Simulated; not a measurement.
# How the atoms sit in SrCd

SrCd (space group Pm3̄m, No. 221); a = 3.976 Å. Cell and atoms were relaxed with PBEsol.

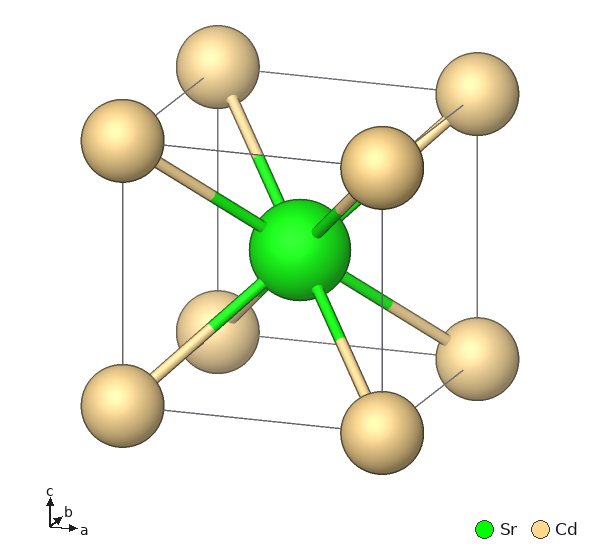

An atom on a face belongs half to this cell, one on an edge a quarter and one at a corner an eighth, since the neighbouring cells share it. That gives:

| element | place | drawn | share of each | atoms |
| --- | --- | --- | --- | --- |
| Sr | inside | 1 | 1 | 1 |
| Cd | at a corner | 8 | 1/8 | 1 |

So the cell holds 1 Sr and 1 Cd, which is one formula unit of SrCd.

Its volume is 62.84 Å³ and the atoms in it weigh 200.03 u, so the density is 200.03 × 1.6605 / 62.84 = 5.29 g/cm³.

The run (cell relaxation, PBEsol, SrCd, 2 atoms, k-mesh 12×12×12, cutoff 420 eV) took 6.4 s on 4 threads of Arm Neoverse V2, shared host.
